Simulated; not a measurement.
# MgSiH (quartet): correlated methods under varied settings at scale of all distances = 1.139

What do other methods and options give for MgSiH (quartet) at this geometry, and how long do they take?

The runs use an electronic-structure code, Gaussian basis; the settings change from run to run.

14 further runs of the same task are left out: 10 that didn't finish, 4 set aside as unsound or not needed.

## Step 1: What is computed

The geometry derives from a PBE0/def2-TZVP stationary point (not a proven minimum). All distances are scaled together.

3 atoms, charge 0, spin multiplicity 4.

Atoms are counted from 1 here; the program's logs count them from 0.

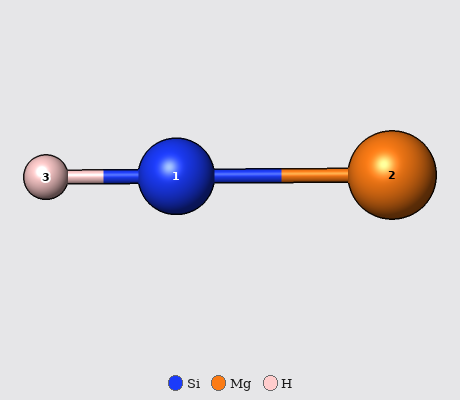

The geometry (silicon blue, magnesium orange, hydrogen pink); atoms are numbered from 1 in the order of the file.

## Step 2: CCSDT(Q)/B on ROHF/6-31G

The input, in.yaml:

```yaml
crystal:
  periodic: [false, false, false]
  atoms:
    - {symbol: Si, position_ang: [0.000000, 0.000000, 0.373060]}
    - {symbol: Mg, position_ang: [0.000000, 0.000000, -2.450748]}
    - {symbol: H, position_ang: [0.000000, 0.000000, 2.077688]}
basis:
  gaussian: {orbitals: 6-31G}
magnetization: {spin_polarized: false, initial_magnetization: 3}
correlation: {method: ccsdt_q_b, electrons: outside_noble_gas}
```

The run is started by

```sh
> dft run in.yaml --threads 1 --pin off --events-out ev --progress --plain --max-ram 2393MiB
```

What it wrote, cut to the lines that bear on the results:

```text
Functional definition: HF
  name "HF"
  cite "Fock, Z. Phys. 61, 126 (1930) doi:10.1007/BF01340294"
  parent pbe
[...]
542 factors; integrals over basis functions are off by at most 1.4e-7 eV
[...]
mean field -13306.03288840 eV, -488.9876894955 hartree, gradient 1.5e-6 eV, S^2 3.750000; 2 other end points of the search recorded, 0 dependent functions left out
determinant -13306.03288840 eV, -488.9876894955 hartree, with singles and doubles -13307.80057334 eV, -489.0526507191 hartree
determinant -13303.75711933 eV, -488.9040565247 hartree, with singles and doubles -13305.20148842 eV, -488.9571361101 hartree
determinant -13303.37188253 eV, -488.8898993335 hartree, with singles and doubles -13305.14147223 eV, -488.9549305555 hartree
10 core orbitals not correlated: weight in the atoms' cores, before any rotation towards them, 1.000 or more for the frozen orbitals, at most 0.000 for the correlated occupied ones
reference -13306.03288840 eV, -488.9876894955 hartree; 5, 2 occupied and 13, 16 virtual orbitals, 542 factors
second order -1.11882394 eV of doubles, -0.07103368 eV of singles
cycle   1  -1.51333364 eV  change   -3.2e-1 eV  update   8.1e-2
[...]
cycle  18  -1.84394134 eV  change    1.5e-7 eV  update   6.7e-7
perturbative correction -0.00238228 eV, -0.0000875472 hartree
Total energy: -13307.87921202 eV, -489.0555406372 hartree
```

Run time: 2.4 s. Hardware: 1 thread of Arm Neoverse V1, shared host.

From the report: correlation -1.8463 eV; T1 0.048; largest double amplitude 0.07.

## Step 3: HF/def2-SVP

Changes to in.yaml since step 2:

```diff
@@ -7,4 +7,6 @@
 basis:
-  gaussian: {orbitals: 6-31G}
+  gaussian: {orbitals: def2-SVP, point_charges: [{charge: -1.00, position_ang: [4.529, -0.112, -0.812]}]}
 magnetization: {spin_polarized: false, initial_magnetization: 3}
-correlation: {method: ccsdt_q_b, electrons: outside_noble_gas}
+hamiltonian: {xc: hf}
+scf: {lower_state_search: light}
+output: {orbitals: {seedname: orbitals}}
```

Same command.

What it wrote:

```text
Functional definition: HF
  name "HF"
  cite "Fock, Z. Phys. 61, 126 (1930) doi:10.1007/BF01340294"
  parent pbe
  exchange = exact_x
  correlation = 0
363 factors; integrals over basis functions are off by at most 1.7e-3 eV
mean field evaluation 1: about -13302.0074 eV, gradient 6.0e0 eV
mean field evaluation 2: about -13302.0112 eV, gradient 6.0e0 eV
mean field evaluation 4: about -13302.6997 eV, gradient 1.5e0 eV
mean field evaluation 8: about -13302.7864 eV, gradient 1.1e-1 eV
mean field evaluation 16: about -13301.4960 eV, gradient 5.5e0 eV
mean field -13302.78665706 eV, -488.8683926944 hartree, gradient 1.6e-5 eV, S^2 3.750000; 2 other end points of the search recorded, 0 dependent functions left out
reference -13302.78665706 eV, -488.8683926944 hartree; 15, 12 occupied and 26, 29 virtual orbitals, 363 factors
Total energy: -13302.78665706 eV, -488.8683926944 hartree
```

Run time: 0.33 s. Hardware: 1 thread of Arm Neoverse V1, shared host.

## Step 4: CASCI(5,4)/6-31G

The input, in.yaml:

```yaml
crystal:
  periodic: [false, false, false]
  atoms:
    - {symbol: Si, position_ang: [0.000000, 0.000000, 0.373060]}
    - {symbol: Mg, position_ang: [0.000000, 0.000000, -2.450748]}
    - {symbol: H, position_ang: [0.000000, 0.000000, 2.077688]}
basis:
  gaussian: {orbitals: 6-31G, fitting: {mean_field: def2-universal-jkfit}}
magnetization: {spin_polarized: false, initial_magnetization: 3}
correlation: {active_space: {window: {electrons: 5, orbitals: 4}, fixed_orbitals: true}}
scf: {lower_state_search: full}
```

Same command.

What it wrote:

```text
Functional definition: HF
  name "HF"
  cite "Fock, Z. Phys. 61, 126 (1930) doi:10.1007/BF01340294"
  parent pbe
  exchange = exact_x
  correlation = 0
258 factors; integrals over basis functions are off by at most 1.1e-1 eV
mean field evaluation 1: about -13305.3570 eV, gradient 5.2e0 eV
mean field evaluation 2: about -13305.8281 eV, gradient 2.0e0 eV
mean field evaluation 4: about -13306.0115 eV, gradient 5.9e-1 eV
mean field evaluation 8: about -13306.0328 eV, gradient 1.2e-6 eV
mean field evaluation 16: about -13305.6036 eV, gradient 4.2e0 eV
mean field evaluation 32: about -13304.6000 eV, gradient 1.0e1 eV
mean field -13306.03276314 eV, -488.9876848926 hartree, gradient 1.2e-6 eV, S^2 3.750000; 5 other end points of the search recorded, 0 dependent functions left out
reference -13306.03276314 eV, -488.9876848926 hartree; 15, 12 occupied and 13, 16 virtual orbitals, 258 factors
state -13306.03276314 eV, -488.9876848926 hartree
Total energy: -13306.03276314 eV, -488.9876848926 hartree
```

It took 0.27 s on 1 thread of Arm Neoverse V1, shared host.

From the report: 2 determinants; active occupations 2.00, 1.00, 1.00, 1.00. With so small a space the active step adds no correlation: the energy is the mean field's.

## Step 5: CASCI(7,6)/6-31G

The input, in.yaml:

```yaml
crystal:
  periodic: [false, false, false]
  atoms:
    - {symbol: Si, position_ang: [0.000000, 0.000000, 0.373060]}
    - {symbol: Mg, position_ang: [0.000000, 0.000000, -2.450748]}
    - {symbol: H, position_ang: [0.000000, 0.000000, 2.077688]}
basis:
  gaussian: {orbitals: 6-31G}
magnetization: {spin_polarized: false, initial_magnetization: 3}
correlation: {active_space: {window: {electrons: 7, orbitals: 6}, fixed_orbitals: true}}
output: {forces: true}
```

The command is unchanged.

What it wrote, cut to the lines that bear on the results:

```text
Functional definition: HF
  name "HF"
  cite "Fock, Z. Phys. 61, 126 (1930) doi:10.1007/BF01340294"
  parent pbe
[...]
304 factors; integrals over basis functions are off by at most 2.2e-4 eV
[...]
mean field -13306.03284074 eV, -488.9876877442 hartree, gradient 1.5e-6 eV, S^2 3.750000; 0 other end points of the search recorded, 0 dependent functions left out
reference -13306.03284074 eV, -488.9876877442 hartree; 15, 12 occupied and 13, 16 virtual orbitals, 304 factors
state -13306.08130472 eV, -488.9894687628 hartree
[...]
WARN: the results are in doubt because the space or a class takes a part of the degenerate orbitals at 1.2159 eV
Total energy: -13306.08130472 eV, -488.9894687628 hartree
Atom 0 at     0.000000     0.000000     0.373060 Å, force     0.000000    -0.000000     1.118182 eV/Å
Atom 1 at     0.000000     0.000000    -2.450748 Å, force     0.000000     0.000000     1.165846 eV/Å
Atom 2 at     0.000000     0.000000     2.077688 Å, force    -0.000000     0.000000    -2.284028 eV/Å
Dipole moment:    -0.000000     0.000000    -1.051894 e Å
In doubt: the space or a class takes a part of the degenerate orbitals at 1.2159 eV
```

Wall time 0.36 s (1 thread of Arm Neoverse V1, shared host).

From the report: 28 determinants; active occupations 2.00, 2.00, 1.00, 1.00, 1.00, 0.01. The program marks this result as in doubt; its last lines say why.

## Step 6: CCSDT(Q) on UHF/def2-mTZVP

The input, in.yaml:

```yaml
crystal:
  periodic: [false, false, false]
  atoms:
    - {symbol: Si, position_ang: [0.000000, 0.000000, 0.373060]}
    - {symbol: Mg, position_ang: [0.000000, 0.000000, -2.450748]}
    - {symbol: H, position_ang: [0.000000, 0.000000, 2.077688]}
basis:
  gaussian: {orbitals: def2-mTZVP}
magnetization: {spin_polarized: true, initial_magnetization: 3}
correlation: {method: ccsdt_q, electrons: outside_noble_gas}
accuracy: high
```

Same command.

What it wrote, cut to the lines that bear on the results:

```text
Functional definition: HF
  name "HF"
  cite "Fock, Z. Phys. 61, 126 (1930) doi:10.1007/BF01340294"
  parent pbe
[...]
665 factors; integrals over basis functions are off by at most 3.9e-9 eV
[...]
mean field -13307.08408144 eV, -489.0263201273 hartree, gradient 2.7e-8 eV, S^2 3.802578; 2 other end points of the search recorded, 0 dependent functions left out
determinant -13307.08408144 eV, -489.0263201273 hartree, with singles and doubles -13309.36119702 eV, -489.1100025815 hartree
determinant -13303.98023730 eV, -488.9122559591 hartree, with singles and doubles -13306.20786885 eV, -488.9941199085 hartree
determinant -13303.72305036 eV, -488.9028045134 hartree, with singles and doubles -13306.60395606 eV, -489.0086758453 hartree
10 core orbitals not correlated: weight in the atoms' cores, before any rotation towards them, 1.000 or more for the frozen orbitals, at most 0.000 for the correlated occupied ones
reference -13307.08408144 eV, -489.0263201273 hartree; 5, 2 occupied and 24, 27 virtual orbitals, 665 factors
second order -1.67193465 eV of doubles, -0.00000000 eV of singles
cycle   1  -2.03842623 eV  change   -3.7e-1 eV  update   7.0e-2
[...]
cycle  29  -2.38298520 eV  change   1.5e-10 eV  update  6.8e-10
perturbative correction -0.00254809 eV, -0.0000936406 hartree
Total energy: -13309.46961473 eV, -489.1139868590 hartree
```

Run time: 6 s. Hardware: 1 thread of Arm Neoverse V1, shared host.

From the report: ⟨S²⟩ of the determinant 3.803 (pure quartet: 3.75); correlation -2.3855 eV; T1 0.029; largest double amplitude 0.06.

## Step 7: CCSDT(Q)/B on UHF/6-31G

Changes to in.yaml since step 6:

```diff
@@ -7,5 +7,5 @@
 basis:
-  gaussian: {orbitals: def2-mTZVP}
+  gaussian: {orbitals: 6-31G}
 magnetization: {spin_polarized: true, initial_magnetization: 3}
-correlation: {method: ccsdt_q, electrons: outside_noble_gas}
-accuracy: high
+correlation: {method: ccsdt_q_b, electrons: outside_noble_gas}
+output: {forces: true}
```

Same command.

What it wrote, cut to the lines that bear on the results:

```text
Functional definition: HF
  name "HF"
  cite "Fock, Z. Phys. 61, 126 (1930) doi:10.1007/BF01340294"
  parent pbe
[...]
542 factors; integrals over basis functions are off by at most 1.4e-7 eV
[...]
mean field -13306.18234294 eV, -488.9931818488 hartree, gradient 5.8e-7 eV, S^2 3.786657; 3 other end points of the search recorded, 0 dependent functions left out
determinant -13306.18234294 eV, -488.9931818488 hartree, with singles and doubles -13307.80810839 eV, -489.0529276270 hartree
determinant -13303.78438630 eV, -488.9050585676 hartree, with singles and doubles -13305.20229840 eV, -488.9571658761 hartree
determinant -13303.41751366 eV, -488.8915762467 hartree, with singles and doubles -13305.14119394 eV, -488.9549203288 hartree
determinant -13303.16479116 eV, -488.8822888663 hartree, with singles and doubles -13304.69231134 eV, -488.9384241972 hartree
10 core orbitals not correlated: weight in the atoms' cores, before any rotation towards them, 1.000 or more for the frozen orbitals, at most 0.000 for the correlated occupied ones
reference -13306.18234294 eV, -488.9931818488 hartree; 5, 2 occupied and 13, 16 virtual orbitals, 542 factors
second order -1.06957125 eV of doubles, -0.00000000 eV of singles
cycle   1  -1.37044922 eV  change   -3.0e-1 eV  update   7.5e-2
[...]
cycle  18  -1.69537957 eV  change    1.2e-7 eV  update   5.9e-7
perturbative correction -0.00234334 eV, -0.0000861163 hartree
[...]
Total energy: -13307.88006585 eV, -489.0555720149 hartree
Atom 0 at     0.000000     0.000000     0.373060 Å, force    -0.000000    -0.000000     0.751669 eV/Å
Atom 1 at     0.000000     0.000000    -2.450748 Å, force     0.000000    -0.000000     0.898404 eV/Å
Atom 2 at     0.000000     0.000000     2.077688 Å, force    -0.000000     0.000000    -1.650073 eV/Å
Dipole moment:    -0.000000     0.000000    -0.722705 e Å
```

It took 8.5 s on 1 thread of Arm Neoverse V1, shared host.

From the report: ⟨S²⟩ of the determinant 3.787 (pure quartet: 3.75); correlation -1.6977 eV; T1 0.039; largest double amplitude 0.06.

## Step 8: All runs side by side

Where basis and cores are those of an earlier FCI/6-31G run (-13307.8795 eV), and the state is the same kind, the miss against it is given. † marks a result that the program doubts.

```csv
level,correlated,functions,energy (eV),from FCI (meV),time
CCSDT(Q)/B on ROHF/6-31G,outside noble gas,28,-13307.8792,0.3,2.4 s
HF/def2-SVP (beside a point charge),,41,-13302.7867,,0.33 s
"CASCI(5,4)/6-31G",,28,-13306.0328,1846.7,0.27 s
"CASCI(7,6)/6-31G †",,28,-13306.0813,1798.2,0.36 s
CCSDT(Q) on UHF/def2-mTZVP,outside noble gas,39,-13309.4696,,6 s
CCSDT(Q)/B on UHF/6-31G,outside noble gas,28,-13307.8801,-0.6,8.5 s
```

## Step 9: What came out

| quantity | value |
| --- | --- |
| runs | 6 |
| quickest | CASCI(5,4)/6-31G, 0.27 s |
| slowest | CCSDT(Q)/B on UHF/6-31G, 8.5 s |

**Reading.** Total energies in different bases, with other cores or another treatment of relativity can't be set against each other. CCSDT(Q)/B on UHF/6-31G took 32 times as long as CASCI(5,4)/6-31G; the jobs differ in more than the method. Among the correlated runs with a miss given, it spans -1 to +0 meV. Hartree-Fock, CASSCF and CASCI lack dynamic correlation by design.
